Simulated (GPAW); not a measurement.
## ZnO (zincite): what the settings do to the optical spectrum

Settings are changed, step by step, from a base run on ZnO (zincite).

Method: DFT, PBE, plane-wave PAW (GPAW data sets), scalar-relativistic, RPA, optical limit, in GPAW 26.7.0.

## 1. Set-up

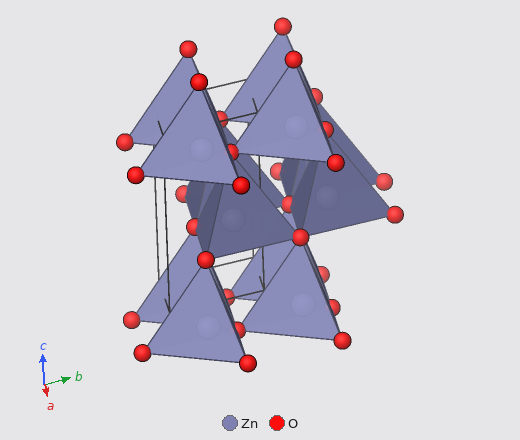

Start, viewed slightly off an axis; zinc blue, oxygen red. 2×2×1 cells are drawn. Some periodic images of atoms are drawn too.

As a file:

```cif
data_structure
_symmetry_space_group_name_H-M 'P 1'
_symmetry_Int_Tables_number 1
_cell_length_a 3.2493
_cell_length_b 3.2493
_cell_length_c 5.2057
_cell_angle_alpha 90.000
_cell_angle_beta 90.000
_cell_angle_gamma 120.000
_cell_volume 47.60
loop_
_atom_site_label
_atom_site_type_symbol
_atom_site_fract_x
_atom_site_fract_y
_atom_site_fract_z
_atom_site_occupancy
Zn1 Zn 0.66667 0.33333 0.00000 1
Zn2 Zn 0.33333 0.66667 0.50000 1
O3 O 0.33333 0.66667 0.87901 1
O4 O 0.66667 0.33333 0.37901 1
```

## 2. Dielectric function, RPA

Transitions between filled and empty bands, summed over the zone, give the optical response, so mesh, band count and broadening shape it.

The induced potential is part of this response.

Contents of df.py:

```python
from gpaw.response.df import DielectricFunction

df = DielectricFunction('full.gpw', frequencies={'type': 'nonlinear', 'domega0': 0.03, 'omega2': 8},
                        ecut=50,
                        eta=0.15,
                        nbands=42,
                        txt='df.txt')
for direction in ['x', 'z']:
    df.get_dielectric_function(xc='RPA', direction=direction, filename=f'df_{direction}.csv')
```

Run with:

```bash
$ OMP_NUM_THREADS=1 python df.py
```

Numbers of over 12 decimals in the logs are rounded to 6 here.

The log of the run:

```text
Using integrator: PointIntegrator
NonLinearFrequencyDescriptor(from 0.000 to 53.918 eV, 475 points)
Nonperiodic BCs:  [False False False]
Using integrator: PointIntegrator
NonLinearFrequencyDescriptor(from 0.000 to 53.918 eV, 475 points)
Nonperiodic BCs:  [False False False]

Calculating chi0 body with:
    Ground state adapter containing:
    Number of spins: 1
    Number of kpoints: 864
    Number of irreducible kpoints: 100
    Number of completely occupied states: 18
    Number of partially occupied states: 18

    Linear response parametrization:
    q_c: [0.0, 0.0, 0.0]
[...]
Calculating chi0 optical extensions with:
    Ground state adapter containing:
    Number of spins: 1
    Number of kpoints: 864
    Number of irreducible kpoints: 100
    Number of completely occupied states: 18
    Number of partially occupied states: 18

    Linear response parametrization:
    Number of frequency points: 475
    Planewave cutoff: 50.0
    Number of bands: 42
    Number of planewaves: 37
    Broadening (eta): 0.15
Integrating chi0 head and wings.

Symmetries of q_c:
    Direct symmetries (Uq -> q): 6
    Indirect symmetries (TUq -> q): 6
In total 12 allowed symmetries.

100 groups of equivalent kpoints. 88.425926% reduction.

Integral kind: spectral function wings
```

Elapsed: 16 s, on 1 thread of Intel Xeon Platinum 8488C (Sapphire Rapids), shared host; peak memory 0.26 GiB.

This step gave:

* electronic dielectric constant ε∞, mean over x, y and z (by symmetry where fewer were run): 5.508
* main peak of Im epsilon, first axis: 10.58 eV

The Im ε has structure finer than the step of the table below, so its rows give means over 1 eV, whole bins alone (the curve runs from 0 to 14.0 eV). Peaks (eV: height): E ∥ x 0.8: 1.97, 1.4: 2.23, 1.9: 2.38, 3.6: 2.06, 4.7: 1.96, 7.0: 2.94, 10.6: 3.99; E ∥ z 1.5: 2.81, 4.7: 2.41, 6.1: 2.84, 7.0: 3.96, 8.3: 2.54, 10.8: 3.37, 12.0: 3.99.

Values under the direct gap are tails of Lorentzian lines. Im ε against photon energy; means over each step:

```tsv
photon energy (eV)	E ∥ x	E ∥ z
1	1.35	1.36
2	1.67	1.72
3	1.61	1.73
4	1.57	1.65
5	1.73	1.82
6	2.28	2.27
7	2.53	2.95
8	2.06	2.25
9	2.20	2.37
10	3.44	2.22
11	3.49	3.00
12	3.04	3.53
13	2.91	3.57
```

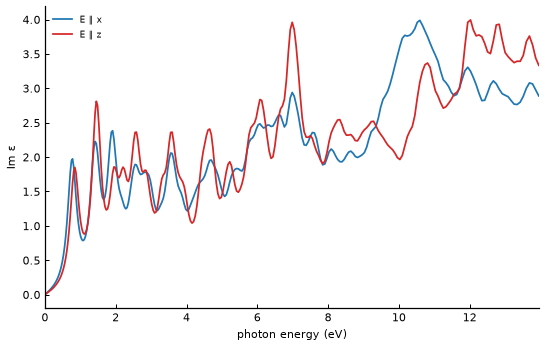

Im ε, plotted against photon energy.

## 3. Scissors of 0.4 eV

The gap is opened by hand; the transitions move up and the static response falls.

Edit df.py of step 2 so:

```diff
@@ -6,2 +6,3 @@
                         nbands=42,
+                        eshift=0.4,
                         txt='df.txt')
```

Run with:

```bash
$ OMP_NUM_THREADS=1 python df.py
```

The log of the run:

```text
Using integrator: PointIntegrator
NonLinearFrequencyDescriptor(from 0.000 to 53.918 eV, 475 points)
Nonperiodic BCs:  [False False False]
Using integrator: PointIntegrator
NonLinearFrequencyDescriptor(from 0.000 to 53.918 eV, 475 points)
Nonperiodic BCs:  [False False False]

Calculating chi0 body with:
    Ground state adapter containing:
    Number of spins: 1
    Number of kpoints: 864
    Number of irreducible kpoints: 100
    Number of completely occupied states: 18
    Number of partially occupied states: 18

    Linear response parametrization:
    q_c: [0.0, 0.0, 0.0]
[...]
Calculating chi0 optical extensions with:
    Ground state adapter containing:
    Number of spins: 1
    Number of kpoints: 864
    Number of irreducible kpoints: 100
    Number of completely occupied states: 18
    Number of partially occupied states: 18

    Linear response parametrization:
    Number of frequency points: 475
    Planewave cutoff: 50.0
    Number of bands: 42
    Number of planewaves: 37
    Broadening (eta): 0.15
Integrating chi0 head and wings.

Symmetries of q_c:
    Direct symmetries (Uq -> q): 6
    Indirect symmetries (TUq -> q): 6
In total 12 allowed symmetries.

100 groups of equivalent kpoints. 88.425926% reduction.

Integral kind: spectral function wings
```

The job ended after 15 s (1 thread; peak memory 0.26 GiB).

Read-outs, printed or worked out from the files:

```
electronic dielectric constant ε∞, mean over x, y and z (by symmetry where fewer were run) : 4.958
main peak of Im epsilon, first axis                                                        : 10.97 eV
```

The Im ε, E ∥ x has structure finer than the step of the table below, so its rows give means over 1 eV, whole bins alone (the curve runs from 0 to 14.0 eV). Peaks (eV: height): base run 0.8: 1.97, 1.4: 2.23, 1.9: 2.38, 3.6: 2.06, 4.7: 1.96, 7.0: 2.94, 10.6: 3.99; scissors of 0.4 eV 1.2: 2.00, 1.8: 2.24, 2.3: 2.38, 4.0: 2.07, 5.1: 1.97, 7.4: 2.94, 11.0: 3.99.

The runs together, line E ∥ x. Table of Im ε, E ∥ x by photon energy; means over each step:

```tsv
photon energy (eV)	base run	scissors of 0.4 eV
1	1.35	0.847
2	1.67	1.73
3	1.61	1.61
4	1.57	1.53
5	1.73	1.66
6	2.28	1.99
7	2.53	2.58
8	2.06	2.21
9	2.20	2.03
10	3.44	2.89
11	3.49	3.76
12	3.04	3.12
13	2.91	2.97
```

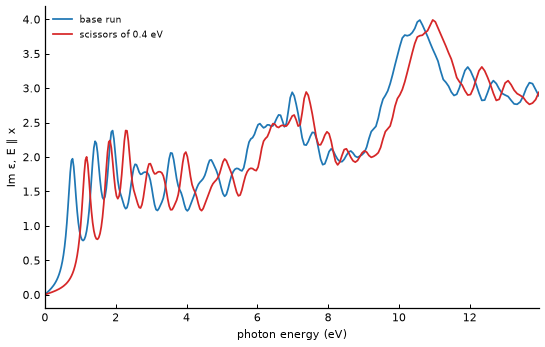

Im ε, E ∥ x, plotted against photon energy.

ε∞ goes from 5.51 to 4.96 and the main peak goes from 10.6 to 11.0 eV, at about the same cost.

## 4. Scissors of 0.8 eV

A scissors shift moves all empty bands up rigidly, as a cheap stand-in for the quasiparticle correction.

Edit df.py of step 3 so:

```diff
@@ -6,3 +6,3 @@
                         nbands=42,
-                        eshift=0.4,
+                        eshift=0.8,
                         txt='df.txt')
```

Run with:

```bash
$ OMP_NUM_THREADS=1 python df.py
```

The log of the run:

```text
Using integrator: PointIntegrator
NonLinearFrequencyDescriptor(from 0.000 to 53.918 eV, 475 points)
Nonperiodic BCs:  [False False False]
Using integrator: PointIntegrator
NonLinearFrequencyDescriptor(from 0.000 to 53.918 eV, 475 points)
Nonperiodic BCs:  [False False False]

Calculating chi0 body with:
    Ground state adapter containing:
    Number of spins: 1
    Number of kpoints: 864
    Number of irreducible kpoints: 100
    Number of completely occupied states: 18
    Number of partially occupied states: 18

    Linear response parametrization:
    q_c: [0.0, 0.0, 0.0]
[...]
Calculating chi0 optical extensions with:
    Ground state adapter containing:
    Number of spins: 1
    Number of kpoints: 864
    Number of irreducible kpoints: 100
    Number of completely occupied states: 18
    Number of partially occupied states: 18

    Linear response parametrization:
    Number of frequency points: 475
    Planewave cutoff: 50.0
    Number of bands: 42
    Number of planewaves: 37
    Broadening (eta): 0.15
Integrating chi0 head and wings.

Symmetries of q_c:
    Direct symmetries (Uq -> q): 6
    Indirect symmetries (TUq -> q): 6
In total 12 allowed symmetries.

100 groups of equivalent kpoints. 88.425926% reduction.

Integral kind: spectral function wings
```

It took 15 s on 1 thread; peak memory 0.26 GiB.

Numbers from this step:

| Item | Value |
| --- | --- |
| electronic dielectric constant ε∞, mean over x, y and z (by symmetry where fewer were run) | 4.588 |
| main peak of Im epsilon, first axis | 11.38 eV |

The Im ε, E ∥ x has structure finer than the step of the table below, so its rows give means over 1 eV, whole bins alone (the curve runs from 0 to 14.0 eV). Peaks (eV: height): base run 0.8: 1.97, 1.4: 2.23, 1.9: 2.38, 3.6: 2.06, 4.7: 1.96, 7.0: 2.94, 10.6: 3.99; scissors of 0.8 eV 1.6: 2.00, 2.2: 2.23, 2.7: 2.39, 4.4: 2.07, 5.5: 1.96, 7.8: 2.94, 11.4: 3.99.

The runs together, line E ∥ x. Im ε, E ∥ x against photon energy; means over each step:

```tsv
photon energy (eV)	base run	scissors of 0.8 eV
1	1.35	0.349
2	1.67	1.49
3	1.61	1.73
4	1.57	1.64
5	1.73	1.55
6	2.28	1.74
7	2.53	2.43
8	2.06	2.48
9	2.20	2.01
10	3.44	2.37
11	3.49	3.65
12	3.04	3.29
13	2.91	3.07
```

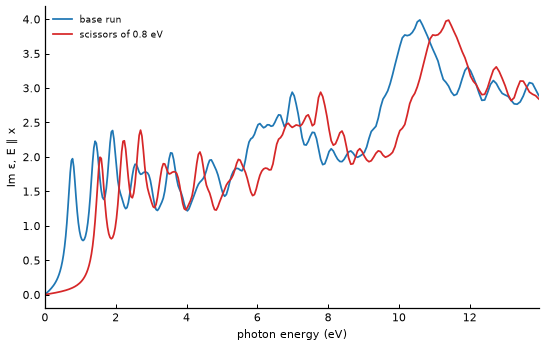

Im ε, E ∥ x, plotted against photon energy.

ε∞ goes from 5.51 to 4.59 and the main peak goes from 10.6 to 11.4 eV, at about the same cost.

## 5. Scissors of 1.2 eV

Edit df.py of step 4 so:

```diff
@@ -6,3 +6,3 @@
                         nbands=42,
-                        eshift=0.8,
+                        eshift=1.2,
                         txt='df.txt')
```

Run with:

```bash
$ OMP_NUM_THREADS=1 python df.py
```

The log of the run:

```text
Using integrator: PointIntegrator
NonLinearFrequencyDescriptor(from 0.000 to 53.918 eV, 475 points)
Nonperiodic BCs:  [False False False]
Using integrator: PointIntegrator
NonLinearFrequencyDescriptor(from 0.000 to 53.918 eV, 475 points)
Nonperiodic BCs:  [False False False]

Calculating chi0 body with:
    Ground state adapter containing:
    Number of spins: 1
    Number of kpoints: 864
    Number of irreducible kpoints: 100
    Number of completely occupied states: 18
    Number of partially occupied states: 18

    Linear response parametrization:
    q_c: [0.0, 0.0, 0.0]
[...]
Calculating chi0 optical extensions with:
    Ground state adapter containing:
    Number of spins: 1
    Number of kpoints: 864
    Number of irreducible kpoints: 100
    Number of completely occupied states: 18
    Number of partially occupied states: 18

    Linear response parametrization:
    Number of frequency points: 475
    Planewave cutoff: 50.0
    Number of bands: 42
    Number of planewaves: 37
    Broadening (eta): 0.15
Integrating chi0 head and wings.

Symmetries of q_c:
    Direct symmetries (Uq -> q): 6
    Indirect symmetries (TUq -> q): 6
In total 12 allowed symmetries.

100 groups of equivalent kpoints. 88.425926% reduction.

Integral kind: spectral function wings
```

It took 15 s on 1 thread; peak memory 0.26 GiB.

This step gave:

```
electronic dielectric constant ε∞, mean over x, y and z (by symmetry where fewer were run) : 4.313
main peak of Im epsilon, first axis                                                        : 11.78 eV
```

The Im ε, E ∥ x has structure finer than the step of the table below, so its rows give means over 1 eV, whole bins alone (the curve runs from 0 to 14.0 eV). Peaks (eV: height): base run 0.8: 1.97, 1.4: 2.23, 1.9: 2.38, 3.6: 2.06, 4.7: 1.96, 7.0: 2.94, 10.6: 3.99; scissors of 1.2 eV 2.0: 2.00, 2.6: 2.25, 3.1: 2.39, 4.8: 2.06, 5.9: 1.97, 8.2: 2.93, 11.8: 3.99.

The runs together, line E ∥ x. Table of Im ε, E ∥ x by photon energy; means over each step:

```tsv
photon energy (eV)	base run	scissors of 1.2 eV
1	1.35	0.0949
2	1.67	1.05
3	1.61	1.79
4	1.57	1.60
5	1.73	1.57
6	2.28	1.70
7	2.53	2.16
8	2.06	2.58
9	2.20	2.12
10	3.44	2.09
11	3.49	3.19
12	3.04	3.66
13	2.91	3.08
```

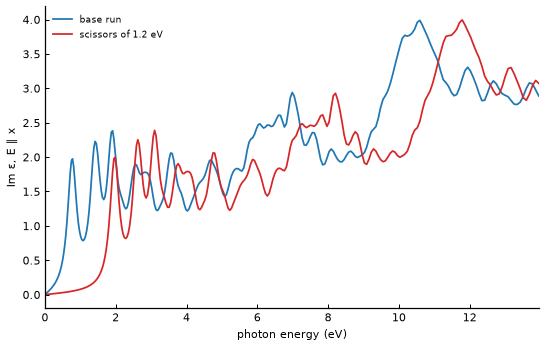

Im ε, E ∥ x against photon energy.

ε∞ goes from 5.51 to 4.31 and the main peak goes from 10.6 to 11.8 eV, at about the same cost.

## 6. Scissors of 1.6 eV

Edit df.py of step 5 so:

```diff
@@ -6,3 +6,3 @@
                         nbands=42,
-                        eshift=1.2,
+                        eshift=1.6,
                         txt='df.txt')
```

Run with:

```bash
$ OMP_NUM_THREADS=1 python df.py
```

The log of the run:

```text
Using integrator: PointIntegrator
NonLinearFrequencyDescriptor(from 0.000 to 53.918 eV, 475 points)
Nonperiodic BCs:  [False False False]
Using integrator: PointIntegrator
NonLinearFrequencyDescriptor(from 0.000 to 53.918 eV, 475 points)
Nonperiodic BCs:  [False False False]

Calculating chi0 body with:
    Ground state adapter containing:
    Number of spins: 1
    Number of kpoints: 864
    Number of irreducible kpoints: 100
    Number of completely occupied states: 18
    Number of partially occupied states: 18

    Linear response parametrization:
    q_c: [0.0, 0.0, 0.0]
[...]
Calculating chi0 optical extensions with:
    Ground state adapter containing:
    Number of spins: 1
    Number of kpoints: 864
    Number of irreducible kpoints: 100
    Number of completely occupied states: 18
    Number of partially occupied states: 18

    Linear response parametrization:
    Number of frequency points: 475
    Planewave cutoff: 50.0
    Number of bands: 42
    Number of planewaves: 37
    Broadening (eta): 0.15
Integrating chi0 head and wings.

Symmetries of q_c:
    Direct symmetries (Uq -> q): 6
    Indirect symmetries (TUq -> q): 6
In total 12 allowed symmetries.

100 groups of equivalent kpoints. 88.425926% reduction.

Integral kind: spectral function wings
```

Run time: 15 s. Hardware: 1 thread; peak memory 0.26 GiB.

This step gave:

- electronic dielectric constant ε∞, mean over x, y and z (by symmetry where fewer were run): 4.093
- main peak of Im epsilon, first axis: 12.18 eV

The Im ε, E ∥ x has structure finer than the step of the table below, so its rows give means over 1 eV, whole bins alone (the curve runs from 0 to 14.0 eV). Peaks (eV: height): base run 0.8: 1.97, 1.4: 2.23, 1.9: 2.38, 3.6: 2.06, 4.7: 1.96, 7.0: 2.94, 10.6: 3.99; scissors of 1.6 eV 2.4: 2.00, 3.0: 2.24, 3.5: 2.39, 5.2: 2.07, 6.3: 1.97, 8.6: 2.94, 12.2: 4.00.

The runs together, line E ∥ x. Im ε, E ∥ x against photon energy; means over each step:

```tsv
photon energy (eV)	base run	scissors of 1.6 eV
1	1.35	0.0496
2	1.67	0.702
3	1.61	1.53
4	1.57	1.70
5	1.73	1.60
6	2.28	1.61
7	2.53	1.81
8	2.06	2.49
9	2.20	2.38
10	3.44	2.02
11	3.49	2.60
12	3.04	3.78
13	2.91	3.17
```

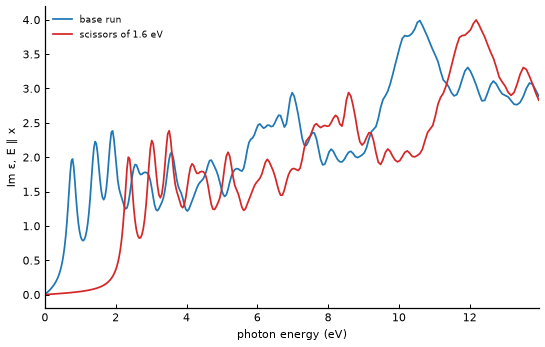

Im ε, E ∥ x against photon energy.

ε∞ goes from 5.51 to 4.09 and the main peak goes from 10.6 to 12.2 eV, at about the same cost.

## 7. Scissors of 2 eV

Edit df.py of step 6 so:

```diff
@@ -6,3 +6,3 @@
                         nbands=42,
-                        eshift=1.6,
+                        eshift=2.0,
                         txt='df.txt')
```

Run with:

```bash
$ OMP_NUM_THREADS=1 python df.py
```

The log of the run:

```text
Using integrator: PointIntegrator
NonLinearFrequencyDescriptor(from 0.000 to 53.918 eV, 475 points)
Nonperiodic BCs:  [False False False]
Using integrator: PointIntegrator
NonLinearFrequencyDescriptor(from 0.000 to 53.918 eV, 475 points)
Nonperiodic BCs:  [False False False]

Calculating chi0 body with:
    Ground state adapter containing:
    Number of spins: 1
    Number of kpoints: 864
    Number of irreducible kpoints: 100
    Number of completely occupied states: 18
    Number of partially occupied states: 18

    Linear response parametrization:
    q_c: [0.0, 0.0, 0.0]
[...]
Calculating chi0 optical extensions with:
    Ground state adapter containing:
    Number of spins: 1
    Number of kpoints: 864
    Number of irreducible kpoints: 100
    Number of completely occupied states: 18
    Number of partially occupied states: 18

    Linear response parametrization:
    Number of frequency points: 475
    Planewave cutoff: 50.0
    Number of bands: 42
    Number of planewaves: 37
    Broadening (eta): 0.15
Integrating chi0 head and wings.

Symmetries of q_c:
    Direct symmetries (Uq -> q): 6
    Indirect symmetries (TUq -> q): 6
In total 12 allowed symmetries.

100 groups of equivalent kpoints. 88.425926% reduction.

Integral kind: spectral function wings
```

Run time: 15 s. Hardware: 1 thread; peak memory 0.26 GiB.

Numbers from this step:

| Quantity | Value |
| --- | --- |
| electronic dielectric constant ε∞, mean over x, y and z (by symmetry where fewer were run) | 3.913 |
| main peak of Im epsilon, first axis | 12.58 eV |

The Im ε, E ∥ x has structure finer than the step of the table below, so its rows give means over 1 eV, whole bins alone (the curve runs from 0 to 14.0 eV). Peaks (eV: height): base run 0.8: 1.97, 1.4: 2.23, 1.9: 2.38, 3.6: 2.06, 4.7: 1.96, 7.0: 2.94, 10.6: 3.99; scissors of 2 eV 2.8: 2.01, 3.4: 2.25, 3.9: 2.39, 5.6: 2.07, 6.7: 1.96, 9.0: 2.92, 12.6: 3.99.

The runs together, line E ∥ x. Im ε, E ∥ x against photon energy; means over each step:

```tsv
photon energy (eV)	base run	scissors of 2 eV
1	1.35	0.0318
2	1.67	0.173
3	1.61	1.39
4	1.57	1.69
5	1.73	1.62
6	2.28	1.58
7	2.53	1.74
8	2.06	2.29
9	2.20	2.54
10	3.44	2.07
11	3.49	2.21
12	3.04	3.45
13	2.91	3.50
```

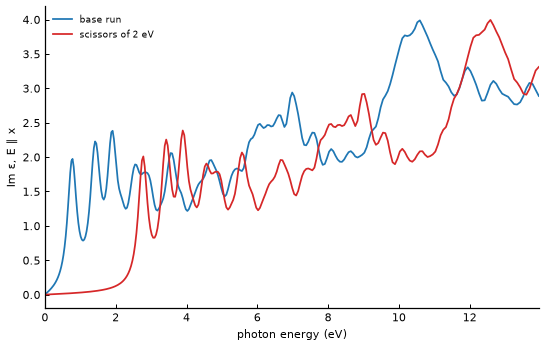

Im ε, E ∥ x, plotted against photon energy.

ε∞ goes from 5.51 to 3.91 and the main peak goes from 10.6 to 12.6 eV, at about the same cost.

## 8. Cost and result

Times are for 1 thread of Intel Xeon Platinum 8488C (Sapphire Rapids), shared host. Results by setting:

```tsv
no.	run	electronic dielectric constant ε∞, mean over x, y and z (by symmetry where fewer were run)	main peak of Im epsilon, first axis (eV)	time	memory (GiB)
1	dielectric function, RPA	5.508	10.58	16 s	0.26
2	scissors of 0.4 eV	4.958	10.97	15 s	0.26
3	scissors of 0.8 eV	4.588	11.38	15 s	0.26
4	scissors of 1.2 eV	4.313	11.78	15 s	0.26
5	scissors of 1.6 eV	4.093	12.18	15 s	0.26
6	scissors of 2 eV	3.913	12.58	15 s	0.26
```

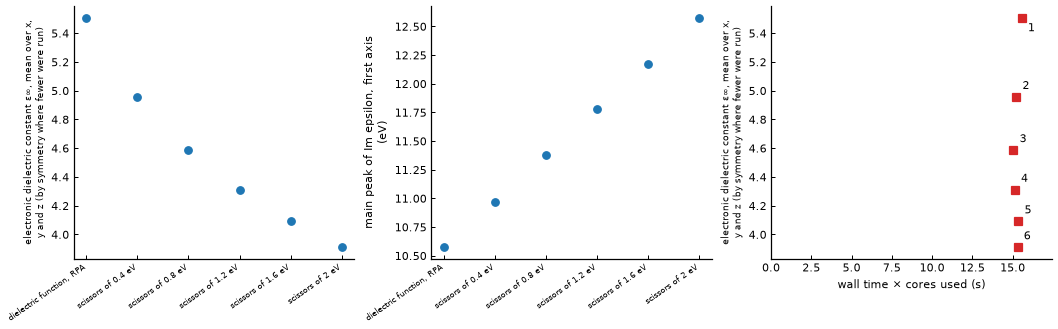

The series as plots; the last panel sets the first result against cost, with the runs numbered as in the table.

## 9. Results

| Property | Result |
| --- | --- |
| electronic dielectric constant ε∞, mean over x, y and z (by symmetry where fewer were run) (RPA) | 5.51 |
| main peak of Im epsilon, first axis | 10.6 eV |

ε∞ moves most in “scissors of 2 eV” (-29 %), “scissors of 1.6 eV” (-26 %) and “scissors of 1.2 eV” (-22 %). Local fields change the static value along x from 5.63 to 5.51 (-2 %). Across the runs of step 8 the electronic dielectric constant ε∞, mean over x, y and z (by symmetry where fewer were run) runs from 3.91 (scissors of 2 eV) to 5.51 (dielectric function, RPA). Excitons and phonon-assisted transitions are missing; PBE gaps are as a rule too small, which pulls the onset down and ε∞ up. The sum runs over mesh points, so small or evenly spaced maxima can still be ripples of the mesh. In this version of GPAW the matrix elements of the optical limit are incomplete, which can lower ε − 1 by up to a tenth where first-row anions or d states rule, and shift it by more in d metals.

[Machine, clock and banner lines and Python warnings are left out of the logs.]

[Logs are printed without paths, hosts, clocks, repeated set-up lines and the standing remarks that a program may print on its own settings, such as how far it seeks lower states.]

[Hosts, paths, dates, database ids (printed as entryN), source tags and the programs' standing remarks are cut or masked in the printed files.]
